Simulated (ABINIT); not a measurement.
## Si: phonon bands calculation (part 2 of 3)

Continued. System: Si (2 atoms in the cell). Method: Kohn-Sham DFT of a periodic cell, LDA, PseudoDojo NC SR LDA v0.4.1 standard, no spin polarisation (ABINIT 10.8.3); cutoff 435.38 eV, 8×8×8 k-mesh, fermi-dirac of 0.05 eV. The structure derives from a Materials Project entry.

Geometry of the input (Å; fractional positions):
```
-2.3617  2.3617  1.3308
2.3617  -2.3617  1.3308
2.3617  2.3617  -1.3308
Si 0.5000  0.5000  0.0000
Si 0.2500  0.7500  0.5000
```

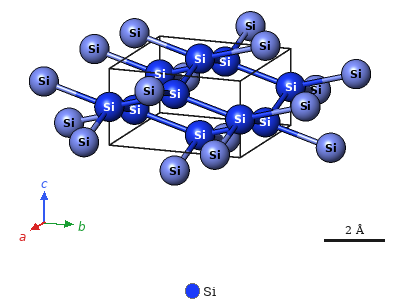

*The input geometry (ball-and-stick view of the cell 2 times as large as that of the calculation, set on its symmetry axes, seen slightly off an axis; neighbours outside the cell are drawn fainter). An atom can appear more than once, as a periodic image.*

Output, continued
```
 Mean square residual over all n,k,spin=   23.480E-16; max=  96.594E-16
 reduced coordinates (array xred) for    2 atoms
       0.500000000000      0.500000000000      0.000000000000
       0.250000000000      0.750000000000      0.500000000000
 rms dE/dt=  0.0000E+00; max dE/dt=  0.0000E+00; dE/dt below (all hartree)
    1       0.000000000000      0.000000000000      0.000000000000
    2       0.000000000000      0.000000000000      0.000000000000

 cartesian coordinates (angstrom) at end:
    1     -0.00000000000000     0.00000000000000     1.33076587909899
    2      2.36169009837661     0.00000000000000     0.66538293954950

 cartesian forces (hartree/bohr) at end:
    1     -0.00000000000000    -0.00000000000000    -0.00000000000000
    2     -0.00000000000000    -0.00000000000000    -0.00000000000000
 frms,max,avg= 0.0000000E+00 0.0000000E+00   0.000E+00  0.000E+00  0.000E+00 h/b

 cartesian forces (eV/Angstrom) at end:
    1     -0.00000000000000    -0.00000000000000    -0.00000000000000
    2     -0.00000000000000    -0.00000000000000    -0.00000000000000
 frms,max,avg= 0.0000000E+00 0.0000000E+00   0.000E+00  0.000E+00  0.000E+00 e/A
 length scales=  1.000000000000  1.000000000000  1.000000000000 bohr
              =  0.529177210544  0.529177210544  0.529177210544 angstroms
 Fermi (or HOMO) energy (hartree) =   0.29576   Average Vxc (hartree)=  -0.40000
 Eigenvalues (hartree) for nkpt=  59  k points:
 kpt#   1, nband= 12, wtk=  0.00195, kpt=  0.0000  0.0000  0.0000 (reduced coord)
  -0.21742    0.20569    0.20569    0.23211    0.35302    0.56959    0.62306    0.62926
   0.62926    0.67329    0.68633    0.77336
      occupation numbers for kpt#   1
   2.00000    2.00000    2.00000    2.00000    0.00000    0.00000    0.00000    0.00000
   0.00000    0.00000    0.00000    0.00000
 prteigrs : prtvol=0 or 1, do not print more k-points.

--- !EnergyTerms
iteration_state     : {dtset: 1, }
comment             : Components of total free energy in Hartree
kinetic             :  3.17026484450487E+00
hartree             :  8.81703099382320E-02
xc                  : -3.15656607818924E+00
Ewald energy        : -9.84458607564007E+00
psp_core            :  5.32652936665763E-01
local_psp           : -5.94167407984420E-01
non_local_psp       :  1.29502966073227E+00
internal            : -8.50920180997259E+00
'-kT*entropy'       : -3.50182916326215E-04
total_energy        : -8.50955199288892E+00
total_energy_eV     : -2.31556706058758E+02
band_energy         :  7.34591870745457E-01
...

 Cartesian components of stress tensor (hartree/bohr^3)
  sigma(1 1)= -6.39358962E-08  sigma(3 2)=  0.00000000E+00
  sigma(2 2)= -6.39358962E-08  sigma(3 1)=  0.00000000E+00
  sigma(3 3)= -1.22062579E-07  sigma(2 1)=  0.00000000E+00

-Cartesian components of stress tensor (GPa)         [Pressure=  2.4511E-03 GPa]
- sigma(1 1)= -1.88105901E-03  sigma(3 2)=  0.00000000E+00
- sigma(2 2)= -1.88105901E-03  sigma(3 1)=  0.00000000E+00
- sigma(3 3)= -3.59120506E-03  sigma(2 1)=  0.00000000E+00

================================================================================
== DATASET  2 ==================================================================

--- !DatasetInfo
iteration_state: {dtset: 2, }
dimensions: {natom: 2, nkpt: 260, mband: 12, nsppol: 1, nspinor: 1, nspden: 1, mpw: 628, }
cutoff_energies: {ecut:  16.0, pawecutdg:  -1.0, }
electrons: {nelect:   8.00000000E+00, charge:   0.00000000E+00, occopt:   3.00000000E+00, tsmear:   1.83747000E-03, }
meta: {optdriver: 1, rfphon: 1, }
...

 mkfilename : getwfk/=0, take file _WFK from output of DATASET   1.

 Exchange-correlation functional for the present dataset will be:
  LDA: Perdew-Wang 92 LSD fit to Ceperley-Alder data - ixc=7
  J.P.Perdew and Y.Wang, PRB 45, 13244 (1992)

 Real(R)+Recip(G) space primitive vectors, cartesian coordinates (Bohr,Bohr^-1):
 R(1)= -4.4629475  4.4629475  2.5147830  G(1)=  0.0000000  0.1120336  0.1988243
 R(2)=  4.4629475 -4.4629475  2.5147830  G(2)=  0.1120336  0.0000000  0.1988243
 R(3)=  4.4629475  4.4629475 -2.5147830  G(3)=  0.1120336  0.1120336  0.0000000
 Unit cell volume ucvol=  2.0035679E+02 bohr^3
 Angles (23,13,12)=  9.78745653E+01  9.78745653E+01  1.36551295E+02 degrees
 setup1 : take into account q-point for computing boxcut.

 getcut: wavevector=  0.0000  0.0000  0.0000  ngfft=  27  27  27
         ecut(hartree)=     16.000   => boxcut(ratio)=   2.12783
--------------------------------------------------------------------------------

 ==>  initialize data related to q vector <==

 The list of irreducible perturbations for this q vector is:
    1)    idir= 1    ipert=   1

================================================================================

 The perturbation idir=   2  ipert=   1 is
 symmetric of a previously calculated perturbation.
 So, its SCF calculation is not needed.

 The perturbation idir=   3  ipert=   1 is
 symmetric of a previously calculated perturbation.
 So, its SCF calculation is not needed.

 The perturbation idir=   1  ipert=   2 is
 symmetric of a previously calculated perturbation.
 So, its SCF calculation is not needed.

 The perturbation idir=   2  ipert=   2 is
 symmetric of a previously calculated perturbation.
 So, its SCF calculation is not needed.

 The perturbation idir=   3  ipert=   2 is
 symmetric of a previously calculated perturbation.
 So, its SCF calculation is not needed.

--------------------------------------------------------------------------------
 Perturbation wavevector (in red.coord.)   0.000000  0.000000  0.000000
 Perturbation : displacement of atom   1   along direction   1
 The set of symmetries contains only one element for this perturbation.
 symkpt : not enough symmetry to change the number of k points.

--------------------------------------------------------------------------------

--------------------------------------------------------------------------------

 dfpt_looppert : total number of electrons, from k and k+q
  fully or partially occupied states are    8.000000E+00 and    8.000000E+00.
 Initialisation of the first-order wave-functions :
  ireadwf=   0

--- !BeginCycle
iteration_state: {dtset: 2, }
solver: {iscf: 7, nstep: 80, nline: 4, wfoptalg: 0, }
tolerances: {tolvrs: 1.00E-08, }
...

     iter   2DEtotal(Ha)        deltaE(Ha) residm    vres2
-ETOT  1   2.6253623115893     -7.217E+01 1.422E+00 1.557E+03
 ETOT  2   1.7445259213083     -8.808E-01 3.675E-02 5.346E+01
 ETOT  3   1.7116225409169     -3.290E-02 1.980E-03 9.818E-02
 ETOT  4   1.7115755635417     -4.698E-05 1.126E-04 2.820E-04
 ETOT  5   1.7115754459888     -1.176E-07 8.803E-06 2.096E-06
 ETOT  6   1.7115754451615     -8.274E-10 5.742E-07 2.346E-09

 At SCF step    6       vres2   =  2.35E-09 < tolvrs=  1.00E-08 =>converged.
================================================================================

 ----iterations are completed or convergence reached----

 Mean square residual over all n,k,spin=   10.229E-10; max=  57.422E-08

 2DEtotal=    0.1711575445E+01 Ha. Also 2DEtotal=    0.465743405274E+02 eV
    (2DErelax=   -7.3086626210E+01 Ha. 2DEnonrelax=    7.4798201655E+01 Ha)
    (  non-var. 2DEtotal :    1.7115766206E+00 Ha)

================================================================================

 ---- first-order wavefunction calculations are completed ----

 ==> Compute Derivative Database <==

  Dynamical matrix, in cartesian coordinates,
   if specified in the inputs, asr has been imposed
     j1       j2             matrix element
  dir pert dir pert     real part    imaginary part

   1    1   1    1         0.0424328834        -0.0000000000
   1    1   1    2        -0.0424328834         0.0000000000

   2    1   2    1         0.0424328834        -0.0000000000
   2    1   2    2        -0.0424328834         0.0000000000

   3    1   3    1         0.0033529524         0.0000000000
   3    1   3    2        -0.0033529524        -0.0000000000

   1    2   1    1        -0.0424328834        -0.0000000000
   1    2   1    2         0.0424328834         0.0000000000

   2    2   2    1        -0.0424328834        -0.0000000000
   2    2   2    2         0.0424328834         0.0000000000

   3    2   3    1        -0.0033529524         0.0000000000
   3    2   3    2         0.0033529524        -0.0000000000

  Phonon wavevector (reduced coordinates) :  0.00000  0.00000  0.00000
 Phonon energies in Hartree :
   0.000000E+00  0.000000E+00  0.000000E+00  3.619158E-04  1.287494E-03
   1.287494E-03
 Phonon frequencies in cm-1    :
   0.000000E+00  0.000000E+00  0.000000E+00  7.943134E+01  2.825722E+02
   2.825722E+02

================================================================================
== DATASET  3 ==================================================================

--- !DatasetInfo
iteration_state: {dtset: 3, }
dimensions: {natom: 2, nkpt: 512, mband: 12, nsppol: 1, nspinor: 1, nspden: 1, mpw: 628, }
cutoff_energies: {ecut:  16.0, pawecutdg:  -1.0, }
electrons: {nelect:   8.00000000E+00, charge:   0.00000000E+00, occopt:   3.00000000E+00, tsmear:   1.83747000E-03, }
meta: {optdriver: 1, rfphon: 1, }
...

 mkfilename : getwfk/=0, take file _WFK from output of DATASET   1.

 Exchange-correlation functional for the present dataset will be:
  LDA: Perdew-Wang 92 LSD fit to Ceperley-Alder data - ixc=7
  J.P.Perdew and Y.Wang, PRB 45, 13244 (1992)

 Real(R)+Recip(G) space primitive vectors, cartesian coordinates (Bohr,Bohr^-1):
 R(1)= -4.4629475  4.4629475  2.5147830  G(1)=  0.0000000  0.1120336  0.1988243
 R(2)=  4.4629475 -4.4629475  2.5147830  G(2)=  0.1120336  0.0000000  0.1988243
 R(3)=  4.4629475  4.4629475 -2.5147830  G(3)=  0.1120336  0.1120336  0.0000000
 Unit cell volume ucvol=  2.0035679E+02 bohr^3
 Angles (23,13,12)=  9.78745653E+01  9.78745653E+01  1.36551295E+02 degrees
 setup1 : take into account q-point for computing boxcut.

 getcut: wavevector=  0.5000  0.0000  0.0000  ngfft=  27  27  27
         ecut(hartree)=     16.000   => boxcut(ratio)=   2.04409
--------------------------------------------------------------------------------

 ==>  initialize data related to q vector <==

 The list of irreducible perturbations for this q vector is:
    1)    idir= 1    ipert=   1
    2)    idir= 2    ipert=   1

================================================================================

 The perturbation idir=   3  ipert=   1 is
 symmetric of a previously calculated perturbation.
 So, its SCF calculation is not needed.

 The perturbation idir=   1  ipert=   2 is
 symmetric of a previously calculated perturbation.
 So, its SCF calculation is not needed.

 The perturbation idir=   2  ipert=   2 is
 symmetric of a previously calculated perturbation.
 So, its SCF calculation is not needed.

 The perturbation idir=   3  ipert=   2 is
 symmetric of a previously calculated perturbation.
 So, its SCF calculation is not needed.

--------------------------------------------------------------------------------
 Perturbation wavevector (in red.coord.)   0.500000  0.000000  0.000000
 Perturbation : displacement of atom   1   along direction   1
 The set of symmetries contains only one element for this perturbation.
 symkpt : not enough symmetry to change the number of k points.

--------------------------------------------------------------------------------

--------------------------------------------------------------------------------

 dfpt_looppert : total number of electrons, from k and k+q
  fully or partially occupied states are    8.000000E+00 and    8.000000E+00.
 Initialisation of the first-order wave-functions :
  ireadwf=   0

--- !BeginCycle
iteration_state: {dtset: 3, }
solver: {iscf: 7, nstep: 80, nline: 4, wfoptalg: 0, }
tolerances: {tolvrs: 1.00E-08, }
...

     iter   2DEtotal(Ha)        deltaE(Ha) residm    vres2
-ETOT  1   4.6965928320979     -7.975E+01 1.225E+00 3.409E+03
 ETOT  2   3.4777750717793     -1.219E+00 4.144E-01 2.187E+02
 ETOT  3   3.3967190523244     -8.106E-02 1.189E-01 9.891E-01
 ETOT  4   3.3963798247266     -3.392E-04 2.229E-02 1.986E-02
 ETOT  5   3.3963726261784     -7.199E-06 1.013E-02 3.291E-04
 ETOT  6   3.3963725185631     -1.076E-07 2.100E-03 1.297E-05
 ETOT  7   3.3963725140387     -4.524E-09 1.025E-03 3.995E-08
 ETOT  8   3.3963725140237     -1.501E-11 2.680E-04 3.954E-10

 At SCF step    8       vres2   =  3.95E-10 < tolvrs=  1.00E-08 =>converged.
================================================================================

 ----iterations are completed or convergence reached----

 Mean square residual over all n,k,spin=   24.876E-08; max=  26.799E-05

 2DEtotal=    0.3396372514E+01 Ha. Also 2DEtotal=    0.924200043143E+02 eV
    (2DErelax=   -8.1052287151E+01 Ha. 2DEnonrelax=    8.4448659665E+01 Ha)
    (  non-var. 2DEtotal :    3.3963733761E+00 Ha)

--------------------------------------------------------------------------------
 Perturbation wavevector (in red.coord.)   0.500000  0.000000  0.000000
 Perturbation : displacement of atom   1   along direction   2
 The set of symmetries contains only one element for this perturbation.
 symkpt : not enough symmetry to change the number of k points.

--------------------------------------------------------------------------------

--------------------------------------------------------------------------------

 dfpt_looppert : total number of electrons, from k and k+q
  fully or partially occupied states are    8.000000E+00 and    8.000000E+00.
 Initialisation of the first-order wave-functions :
  ireadwf=   0

--- !BeginCycle
iteration_state: {dtset: 3, }
solver: {iscf: 7, nstep: 80, nline: 4, wfoptalg: 0, }
tolerances: {tolvrs: 1.00E-08, }
...

     iter   2DEtotal(Ha)        deltaE(Ha) residm    vres2
-ETOT  1   3.8849954436040     -7.221E+01 1.659E+00 1.093E+03
 ETOT  2   3.2792970858811     -6.057E-01 5.880E-01 4.303E+01
 ETOT  3   3.2580889304503     -2.121E-02 6.726E-02 5.005E-01
 ETOT  4   3.2579032644998     -1.857E-04 5.372E-02 1.751E-02
 ETOT  5   3.2578968697249     -6.395E-06 7.436E-03 7.507E-05
 ETOT  6   3.2578968421528     -2.757E-08 6.588E-03 2.732E-06
 ETOT  7   3.2578968409880     -1.165E-09 8.502E-04 4.620E-08
 ETOT  8   3.2578968409701     -1.786E-11 7.970E-04 8.983E-10

 At SCF step    8       vres2   =  8.98E-10 < tolvrs=  1.00E-08 =>converged.
================================================================================

 ----iterations are completed or convergence reached----

 Mean square residual over all n,k,spin=   36.975E-08; max=  79.701E-05

 2DEtotal=    0.3257896841E+01 Ha. Also 2DEtotal=    0.886518892892E+02 eV
    (2DErelax=   -7.2838033978E+01 Ha. 2DEnonrelax=    7.6095930819E+01 Ha)
    (  non-var. 2DEtotal :    3.2578970315E+00 Ha)

================================================================================

 ---- first-order wavefunction calculations are completed ----

 ==> Compute Derivative Database <==

  Dynamical matrix, in cartesian coordinates,
   if specified in the inputs, asr has been imposed
     j1       j2             matrix element
  dir pert dir pert     real part    imaginary part

   1    1   1    1         0.0807636911         0.0000000000
   1    1   1    2        -0.0566619532         0.0000000000

   2    1   2    1         0.0738973488         0.0000000000
   2    1   3    1         0.0030845785        -0.0000001574
   2    1   2    2         0.0086599959         0.0000000000
   2    1   3    2         0.0329324626         0.0000004666

   3    1   2    1         0.0030845481         0.0000001574
   3    1   3    1         0.0389953964         0.0000000000
   3    1   2    2         0.0329324626        -0.0000004666
   3    1   3    2        -0.0038581047        -0.0000000000

   1    2   1    1        -0.0566619532         0.0000000000
   1    2   1    2         0.0807636911         0.0000000000

   2    2   2    1         0.0086599959         0.0000000000
   2    2   3    1         0.0329324626         0.0000004666
   2    2   2    2         0.0738973488         0.0000000000
   2    2   3    2         0.0030845785        -0.0000001574

   3    2   2    1         0.0329324626        -0.0000004666
   3    2   3    1        -0.0038581047         0.0000000000
   3    2   2    2         0.0030845481         0.0000001574
   3    2   3    2         0.0389953964         0.0000000000
```

The ABINIT run behind this needed 6.5 min of wall time on one thread of Arm Neoverse V2. The host was shared, so the time is rough.
